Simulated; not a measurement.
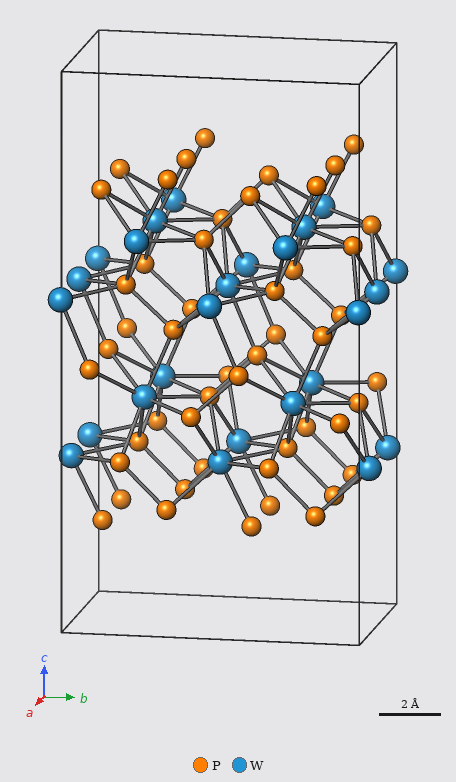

Fig. 1: The structure as given in the input (ball-and-stick view of the 2 × 2 repeat of the cell, with the vacuum cut short, seen slightly off an axis).

**Single-point calculation of W₂P₅**

- system: W₂P₅ (slab, 14 atoms in the cell)
- method: DFT, PBE, plane waves, PAW, spin-polarised

The structure derives from an entry of the Crystallography Open Database.

Input file:
```yaml
crystal:
  lattice:
    - [3.1867339617, 0.0, 0.0]
    - [0.0, 5.0051530877, 0.0]
    - [0.0, 0.0, 27.2943409291]
  atoms:
    - { symbol: P, position: [0.5, 0.2135248073, 0.2808708059] }
    - { symbol: P, position: [0.0, 0.7048537704, 0.3101153484] }
    - { symbol: W, position: [0.5, 0.0037528553, 0.3590559428] }
    - { symbol: P, position: [0.0, 0.3925413703, 0.3666711861] }
    - { symbol: P, position: [0.0, 0.8689549164, 0.4262895589] }
    - { symbol: W, position: [0.5, 0.4930085808, 0.4353722046] }
    - { symbol: P, position: [0.0, 0.1893852573, 0.4797128976] }
    - { symbol: P, position: [0.5, 0.6893852305, 0.5202870992] }
    - { symbol: W, position: [0.0, -0.0069914215, 0.5646277917] }
    - { symbol: P, position: [0.5, 0.3689549091, 0.5737104427] }
    - { symbol: P, position: [0.5, 0.8925413787, 0.6333288113] }
    - { symbol: W, position: [0.0, 0.5037528653, 0.6409440577] }
    - { symbol: P, position: [0.5, 0.2048537641, 0.6898846541] }
    - { symbol: P, position: [0.0, 0.7135247474, 0.7191291991] }
basis:
  ecutwfc: 420
kpoints:
  mp_grid: { grid: [11, 7, 1] }
hamiltonian:
  xc: pbe
scf:
  occupations: { method: gaussian, width: 0.1 }
output:
  forces: true
  eigenvalues: true
efield:
  axis: 3
  dipole_correction: true
  ramp_width: 0.04
magnetization:
  spin_polarized: true
```

Machine: 2 threads of Arm Neoverse V1, 24 GiB of memory available, shared host.

Command:
```bash
dft run input.yaml --threads 2 --pin off --max-ram 5632MiB --backend cpu --events-out ev --progress --plain --runs-dir out
```

Log:
```
band count auto-derived: 75 (N_el = 106.0; filled up to band 53; 67 by the electrons, moments and atoms)
Engine: dft, aarch64-unknown-linux-gnu
Pseudopotentials: kind: paw
Pseudopotential: P, paw, valence charge 5, recommended cutoff 420 eV (normal), P.paw
Pseudopotential: W, paw, valence charge 14, recommended cutoff 420 eV (normal), W.paw
Functional definition: PBE
  parameter kappa = 0.804
  parameter beta = 0.06672455060314922
  exchange = pbe_x(kappa = kappa, mu = beta*pi^2/3)
  correlation = pbe_c(beta = beta)
Crystal: 14 atoms, lattice volume = 435.347 Å³
Basis set: ecut = 420 eV, 8521 PW (Γ), exchange–correlation on 48×72×384 points (8 copies of the dense FFT grid, shifted against one another)
Bands: 75, of which v1, the nominal top of the filled ones, is band 53 counted from 1 (52 counted from 0)
Symmetry: 2 space group operations
k-points: 24 of 77 (time reversal used)
Non-local potential: P, projectors of the file, l = 0: 2, l = 1: 2, l = 2: 2
Non-local potential: W, projectors of the file, l = 0: 3, l = 1: 2, l = 2: 2, l = 3: 1
PAW form: soft (Blöchl's): semilocal exchange-correlation on the pseudo side does not see the compensation charge
PAW one-centre angular grid: P, 110 points (default); XC on 64 Gauss nodes
PAW one-centre angular grid: W, 590 points (default); XC on 64 Gauss nodes
Initial density: superposition of atomic densities (neutral atoms: chi_scale 0, normalization atom)
Initial wavefunctions: pseudopotential atomic-orbital guess
Functional: x = pbe(κ = 0.804, μ = 0.2195149727645171), c = pbe(β = 0.06672455060314922)
SCF iter   1: F=—  HF=-49098.526052 eV  |F-HF|=—  |Δ(HF+E_count)|=         —  Δρ=1.62e-2 (↑1.62e-2 ↓1.62e-2)  dr2=7.29e0  dr2_m=0.00e0  M=0.000 μB ∫|m|=0.000 μB  β_m=0.30  ethr=3.10e-3  p=0.000 e·Å  D=4.15e-12 V/Å  ΔV_dip=-0.00 eV  dr2_dipole=2.38e-7  V_vac-E_F(+/−)=6.52/6.52 eV  ⟨swp⟩=8.8  Hψ=10324  notcnv=0  defer=52
efield: sawtooth ramp at fractional position 0.9800 (placed from the atoms, in the widest stretch of the axis that holds none; the zero of the levels goes with the place), width 0.0400; the density the first Hamiltonian is built on has a dipole p = 0.000 e·Å; the dipole correction subtracts the counter field D = 4.15e-12 V/Å, which shifts the + side's vacuum level by -0.00 eV against the − side's; the planar-averaged density in the ramp window peaks in size at 2.3e-6 e/Å³
preconditioner: auto → LDOS  [metal: Δε(μ)=0.026 eV  Ē_g=8.549 eV  σ=0.100 eV  W_gap=0.15  n_scr=62 (ndim 8)  ℏωp=15.3 eV  f_vac=0.449  D(μ)=3.35/eV (n_scr^D=10)]
spin=Collinear: LDOS preconditioning applied to the charge; magnetization (m = ρ↑ − ρ↓) channel mixes plain (no charge-response kernel on spin).
SCF iter   2: F=—  HF=-49097.652899 eV  |F-HF|=—  |Δ(HF+E_count)|=   8.73e-1  Δρ=1.08e-2 (↑1.08e-2 ↓1.08e-2)  dr2=2.60e0  dr2_m=0.00e0  M=0.000 μB ∫|m|=0.000 μB  β_m=0.52  ethr=3.10e-3  p=-0.000 e·Å  D=-1.07e-5 V/Å  ΔV_dip=0.00 eV  dr2_dipole=2.29e-8  V_vac-E_F(+/−)=5.96/5.96 eV  ⟨swp⟩=2.0  Hψ=2240  notcnv=0  defer=362
density mixer auto → msr1: a metal under ldos (density of states about μ 0.76 of a free-electron gas's, 62 screened modes)
SCF iter   3: F=—  HF=-49089.425179 eV  |F-HF|=—  |Δ(HF+E_count)|=    8.23e0  Δρ=2.16e-2 (↑2.16e-2 ↓2.00e-2)  dr2=5.56e-1  dr2_m=1.63e0  M=9.422 μB ∫|m|=9.422 μB  ethr=2.46e-3  p=0.000 e·Å  D=1.86e-5 V/Å  ΔV_dip=-0.00 eV  dr2_dipole=8.48e-7  V_vac-E_F(+/−)=5.21/5.21 eV  ⟨swp⟩=2.8  Hψ=2574  notcnv=0  defer=362
Mixer restart at iter 3: flushing history
SCF iter   4: F=—  HF=-49095.948303 eV  |F-HF|=—  |Δ(HF+E_count)|=         —  Δρ=1.66e-2 (↑1.61e-2 ↓1.66e-2)  dr2=8.10e-2  dr2_m=1.05e0  M=1.540 μB ∫|m|=1.792 μB  β_m=0.52  ethr=5.25e-4  p=0.000 e·Å  D=1.86e-5 V/Å  ΔV_dip=-0.00 eV  dr2_dipole=7.42e-7  V_vac-E_F(+/−)=5.46/5.46 eV  ⟨swp⟩=4.2  Hψ=7996  notcnv=0  defer=724
SCF iter   5: F=—  HF=-49096.815339 eV  |F-HF|=—  |Δ(HF+E_count)|=   8.67e-1  Δρ=9.41e-3 (↑9.41e-3 ↓9.36e-3)  dr2=1.05e-2  dr2_m=3.48e-1  M=0.911 μB ∫|m|=1.138 μB  β_m=0.76  ethr=7.64e-5  p=0.000 e·Å  D=5.93e-6 V/Å  ΔV_dip=-0.00 eV  dr2_dipole=1.01e-7  V_vac-E_F(+/−)=5.51/5.51 eV  ⟨swp⟩=2.6  Hψ=6838  notcnv=0  defer=648
SCF iter   6: F=—  HF=-49097.298179 eV  |F-HF|=—  |Δ(HF+E_count)|=   4.83e-1  Δρ=1.55e-3 (↑1.40e-3 ↓1.55e-3)  dr2=5.27e-2  dr2_m=5.33e-3  M=0.154 μB ∫|m|=0.281 μB  β_m=0.67  ethr=9.94e-6  p=0.000 e·Å  D=5.65e-6 V/Å  ΔV_dip=-0.00 eV  dr2_dipole=1.07e-8  V_vac-E_F(+/−)=5.47/5.47 eV  ⟨swp⟩=3.4  Hψ=7874  notcnv=0  defer=648
SCF iter   7: F=—  HF=-49097.296343 eV  |F-HF|=—  |Δ(HF+E_count)|=   1.84e-3  Δρ=8.23e-4 (↑7.70e-4 ↓8.23e-4)  dr2=3.29e-3  dr2_m=2.31e-3  M=0.085 μB ∫|m|=0.186 μB  β_m=0.75  ethr=9.94e-6  p=0.000 e·Å  D=1.78e-6 V/Å  ΔV_dip=-0.00 eV  dr2_dipole=2.37e-9  V_vac-E_F(+/−)=5.48/5.48 eV  ⟨swp⟩=2.5  Hψ=6400  notcnv=0  defer=648
SCF iter   8: F=—  HF=-49097.300950 eV  |F-HF|=—  |Δ(HF+E_count)|=   4.61e-3  Δρ=4.35e-4 (↑3.98e-4 ↓4.35e-4)  dr2=1.03e-3  dr2_m=6.21e-4  M=0.047 μB ∫|m|=0.100 μB  β_m=0.81  ethr=3.10e-6  p=-0.000 e·Å  D=-4.84e-7 V/Å  ΔV_dip=0.00 eV  dr2_dipole=1.02e-10  V_vac-E_F(+/−)=5.48/5.48 eV  ⟨swp⟩=2.6  Hψ=6070  notcnv=0  defer=648
Mixer restart at iter 8: flushing history
SCF iter   9: F=—  HF=-49097.302771 eV  |F-HF|=—  |Δ(HF+E_count)|=         —  Δρ=7.31e-5 (↑7.31e-5 ↓7.31e-5)  dr2=2.58e-4  dr2_m=0.00e0  M=0.000 μB ∫|m|=0.000 μB  β_m=0.81  ethr=9.72e-7  p=-0.000 e·Å  D=-2.88e-7 V/Å  ΔV_dip=0.00 eV  dr2_dipole=3.18e-10  V_vac-E_F(+/−)=5.48/5.48 eV  ⟨swp⟩=5.1  Hψ=4627  notcnv=0  defer=260
SCF iter  10: F=—  HF=-49097.302754 eV  |F-HF|=—  |Δ(HF+E_count)|=   1.64e-5  Δρ=4.59e-5 (↑4.59e-5 ↓4.59e-5)  dr2=1.62e-4  dr2_m=0.00e0  M=0.000 μB ∫|m|=0.000 μB  β_m=0.65  ethr=2.44e-7  p=-0.000 e·Å  D=-9.14e-9 V/Å  ΔV_dip=0.00 eV  dr2_dipole=3.59e-12  V_vac-E_F(+/−)=5.48/5.48 eV  ⟨swp⟩=2.5  Hψ=3258  notcnv=0  defer=260
SCF iter  11: F=—  HF=-49097.302727 eV  |F-HF|=—  |Δ(HF+E_count)|=   2.73e-5  Δρ=6.19e-6 (↑6.19e-6 ↓6.19e-6)  dr2=3.49e-6  dr2_m=0.00e0  M=0.000 μB ∫|m|=0.000 μB  β_m=0.65  ethr=1.53e-7  p=-0.000 e·Å  D=-2.46e-9 V/Å  ΔV_dip=0.00 eV  dr2_dipole=2.19e-12  V_vac-E_F(+/−)=5.48/5.48 eV  ⟨swp⟩=2.0  Hψ=2134  notcnv=0  defer=260
SCF iter  12: F=—  HF=-49097.303014 eV  |F-HF|=—  |Δ(HF+E_count)|=   2.87e-4  Δρ=2.37e-6 (↑2.37e-6 ↓2.37e-6)  dr2=2.90e-7  dr2_m=0.00e0  M=0.000 μB ∫|m|=0.000 μB  β_m=0.61  ethr=3.29e-9  p=0.000 e·Å  D=6.71e-9 V/Å  ΔV_dip=-0.00 eV  dr2_dipole=5.08e-13  V_vac-E_F(+/−)=5.48/5.48 eV  ⟨swp⟩=2.3  Hψ=2768  notcnv=0  defer=260
SCF iter  13: F=-49097.303014 eV  HF=-49097.303014 eV  |F-HF|=2.53e-8  |Δ(HF+E_count)|=   2.04e-8  Δρ=7.15e-7 (↑7.15e-7 ↓7.15e-7)  dr2=8.44e-9  dr2_m=0.00e0  M=0.000 μB ∫|m|=0.000 μB  ethr=9.43e-11  p=-0.000 e·Å  D=-2.99e-9 V/Å  ΔV_dip=0.00 eV  dr2_dipole=1.25e-13  V_vac-E_F(+/−)=5.48/5.48 eV  ⟨swp⟩=17.4  Hψ=13464  notcnv=0
SCF 1 converged in 13 iterations: F = -49097.303014 eV  dr2 = 8.44e-9
  greatest PAW one-centre occupation: 1.000 electrons in one spin orbital (limit 2), on the W atom at site 2 (counted from 0), in its partial waves of l = 0
```

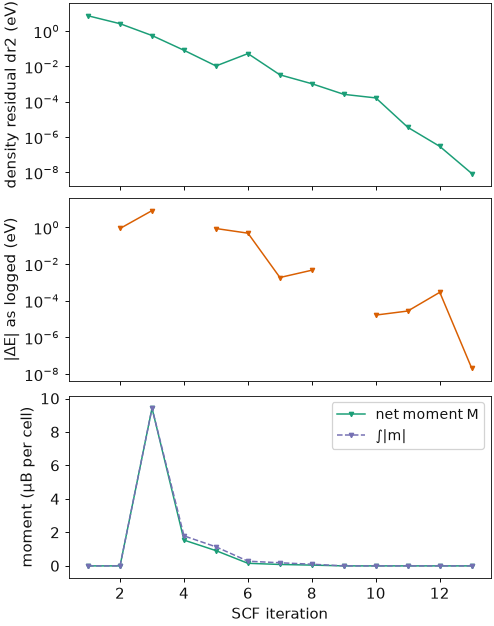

Fig. 2: Convergence of the self-consistent field: density residual dr2, size of the energy change and magnetic moment against the SCF iteration. The residual comes down, with one marked jump up, by a factor of about 5, at step 6. The net moment starts and ends at 0.0 μB per cell, with excursions between 0.0 and 9.4 on the way, and ∫|m| falls to zero.

```
SCF converged after 13 iterations
Magnetization: 0.0000 μB (53.0000 up, 53.0000 down)
Absolute magnetization: 0.0000 μB (∫|ρ↑−ρ↓|)
Spin contamination: 0.0000 ħ² per cell (⟨S²⟩ above its minimum at these occupations)
Per-site moments (μB) at R_I (Å): [(0.0, 0.9810549019829359), (0.0, 0.906221604869401), (0.0, 0.9810549019829359), (0.0, 0.906221604869401), (0.0, 0.8941263881771674), (0.0, 1.0222140538938598), (0.0, 0.8941263881771674), (0.0, 0.8941263947436366), (0.0, 1.0222140520248164), (0.0, 0.8941263947436366), (0.0, 0.9062216236208681), (0.0, 0.981054883732764), (0.0, 0.9062216236208681), (0.0, 0.981054883732764)]
Free energy (F): -49097.303014 eV
Harris-Foulkes:  -49097.303014 eV  (|F-HF|=2.53e-8)
Internal energy: -49097.283674 eV  (E = F + TS)
E sigma→0 (E₀):  -49097.293344 eV
Entropy (-TS):   -0.019340 eV (-1.381 meV/atom)
Fermi energy:    3.986789 eV
Dipole field:    D = -0.000000 V/Å  (p = -0.000001 e·Å, saw-weighted, corrected)
Work function:   Φ+ = 5.4798 eV   Φ− = 5.4798 eV
Levels:          The Fermi level and band energies are counted from a zero that moves with the ramp; work functions are not
--- Per-component energies (eV) ---
  E_band       = -1479.365418
  E_kinetic    = 2512.400700
  E_local      = -92449.949471  (includes V_loc(G=0)·N_el)
  E_nonlocal   = 337.194525
  E_hartree    = 45132.182074
  E_xc         = -1685.193341
  E_vxc        = -1566.737742  (∫ρ·V_xc dr)
  E_paw        = -39943.698188  (= ΣΔE_a)
  E_vpaw       = -576.645966  (= ΣTr[D̂ρ^β])
  E_aug_tail   = -0.000190  (compensation charges beyond the density's cutoff)
  E_efield     = 0.000000  (sawtooth field / dipole correction)
  E_vefield    = -0.000000  (∫n·V_field dr)
  E_ewald      = 36999.780217
  E_smearing   = -0.019340  (= −TS)
  E_closure    = -0.000000  (closes the sum)
  Σ components = -49097.303014   (vs F -49097.303014, Δ=0.00e0)
--- Forces (eV/Å), atoms counted from 1 ---
  atom   1  P      0.00000000    -0.00151139    -0.00524620
  atom   2  P      0.00000000    -0.00328193    -0.01051125
  atom   3  W      0.00000000     0.00907538     0.01385305
  atom   4  P      0.00000000    -0.00114381     0.00127080
  atom   5  P      0.00000000    -0.00035729    -0.00117178
  atom   6  W      0.00000000    -0.00214336     0.00553594
  atom   7  P      0.00000000    -0.00063351    -0.00379527
  atom   8  P      0.00000000    -0.00063217     0.00379606
  atom   9  W      0.00000000    -0.00214368    -0.00553537
  atom  10  P      0.00000000    -0.00035702     0.00117113
  atom  11  P      0.00000000    -0.00114412    -0.00127047
  atom  12  W      0.00000000     0.00907447    -0.01385237
  atom  13  P      0.00000000    -0.00328132     0.01051007
  atom  14  P      0.00000000    -0.00151118     0.00524556
  max |Σ_I F_I| component: 9.06e-6 eV/Å
--- Band table (eV; the first three rows and the last of 48) ---
  k-point 0 ↑: bands = ["-69.9453", "-69.9453", "-69.9264", "-69.9264", "-34.2863", "-34.2857", "-34.2659", "-34.2655", "-34.2117", "-34.2117", "-34.1968", "-34.1953", "-34.1774", "-34.1760", "-34.1294", "-34.1263", "-10.7850", "-10.2448", "-9.3298", "-8.6652", "-6.3115", "-6.2700", "-5.8416", "-5.4986", "-4.8626", "-4.8392", "-3.0585", "-2.7879", "-2.5184", "-1.9094", "-1.8252", "-1.0714", "-0.1818", "0.1637", "0.6321", "0.6390", "1.0148", "1.1258", "1.6071", "1.6368", "1.7238", "1.8449", "1.8637", "2.0780", "2.2356", "2.5225", "2.6176", "2.8397", "3.2240", "3.4125", "3.4985", "3.5588", "3.8730", "4.0109", "4.0387", "4.4331", "4.6928", "5.4017", "5.4168", "5.7617", "6.5456", "6.5956", "6.6331", "7.1999", "7.2382", "8.0225", "8.0595", "8.2093", "8.9183", "8.9729", "9.1475", "9.1942", "9.2201", "9.3937", "9.5405"]
  k-point 1 ↑: bands = ["-69.9453", "-69.9452", "-69.9265", "-69.9265", "-34.2850", "-34.2848", "-34.2656", "-34.2653", "-34.2120", "-34.2120", "-34.2098", "-34.2092", "-34.1654", "-34.1647", "-34.1289", "-34.1263", "-10.6656", "-10.1284", "-9.2462", "-8.6436", "-6.5159", "-6.3629", "-6.0805", "-5.7442", "-5.2043", "-5.1207", "-2.7311", "-2.6653", "-2.2680", "-1.7073", "-1.6582", "-0.7788", "-0.3687", "0.3859", "0.4477", "0.7847", "0.9947", "1.1058", "1.3161", "1.4229", "1.6854", "1.7205", "1.8814", "2.1688", "2.4002", "2.4803", "2.8241", "2.8654", "3.1731", "3.3719", "3.5472", "3.6710", "4.2595", "4.2686", "4.3415", "4.6174", "4.9515", "5.4297", "5.5028", "5.7249", "6.4571", "6.5715", "6.6104", "7.1982", "7.3354", "7.7157", "7.8761", "8.0054", "8.6752", "8.9547", "9.1353", "9.1864", "9.2627", "9.2762", "9.4673"]
  k-point 2 ↑: bands = ["-69.9450", "-69.9450", "-69.9267", "-69.9267", "-34.2816", "-34.2811", "-34.2650", "-34.2647", "-34.2291", "-34.2275", "-34.2125", "-34.2125", "-34.1517", "-34.1500", "-34.1279", "-34.1269", "-10.3184", "-9.7957", "-9.0386", "-8.7159", "-6.9777", "-6.9693", "-6.3621", "-6.0769", "-5.6534", "-5.4595", "-2.7339", "-2.7079", "-1.5285", "-1.5242", "-0.8417", "-0.6465", "-0.0927", "0.2124", "0.7493", "0.8228", "1.0210", "1.0989", "1.1278", "1.2589", "1.4049", "1.4712", "2.0728", "2.2826", "2.4153", "2.7973", "2.8556", "3.1463", "3.2736", "3.3854", "3.4074", "3.8326", "4.4883", "4.6163", "5.1793", "5.2151", "5.3280", "5.4828", "5.6781", "5.7061", "6.2029", "6.6694", "6.8594", "7.1021", "7.2764", "7.4203", "7.7094", "7.9367", "8.5401", "8.5881", "8.6014", "8.9194", "9.0622", "9.0671", "9.3774"]
  k-point 23 ↓: bands = ["-69.9368", "-69.9368", "-69.9186", "-69.9186", "-34.4935", "-34.4935", "-34.4343", "-34.4343", "-34.2475", "-34.2474", "-34.2120", "-34.2118", "-34.1170", "-34.1169", "-34.1041", "-34.1041", "-8.5003", "-8.4377", "-8.0820", "-8.0715", "-5.2925", "-5.2782", "-5.1804", "-5.1338", "-4.6658", "-4.6483", "-2.6241", "-2.4936", "-2.2950", "-2.1968", "-1.9083", "-1.8358", "-1.4003", "-1.3758", "-0.8179", "-0.7043", "-0.0904", "-0.0425", "0.2864", "0.4181", "0.6347", "0.7783", "0.8892", "0.9774", "1.7118", "1.7477", "2.4011", "2.4243", "2.6336", "2.6592", "2.9731", "3.1289", "3.2583", "3.3938", "5.1163", "5.1673", "5.7692", "5.8780", "6.4379", "6.4723", "6.5580", "6.6765", "6.8883", "7.0185", "7.3191", "7.4771", "7.6031", "7.6714", "8.0232", "8.0328", "8.5896", "8.6364", "8.9100", "9.0387", "9.7449"]
```

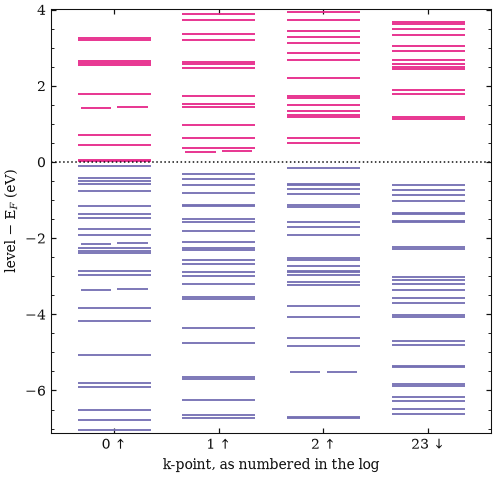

Fig. 3: Kohn–Sham levels near the Fermi level (dotted) at the few k-points that the log prints; levels within 0.02 eV of each other stand side by side. The system is metallic on the full mesh.

Results in brief:

```tsv
quantity	value
outcome	converged
electrons treated	106
free energy	−49097.3030 eV
Fermi energy	3.987 eV
gap on the k-point mesh	none (metallic)
net moment of the cell	0.00 μB
integrated absolute moment	0.00 μB
largest force (length of the vector)	0.017 eV/Å
wall time	89 s (CPU time 2.9 min)
peak memory	1.4 GiB
```

Settings chosen away from the usual ones: magnetization set to {"spin_polarized": true}. The program warns: spin is on but no starting moments are given; the state was not tested for a lower one. Spin–orbit coupling is left out, which matters for W.
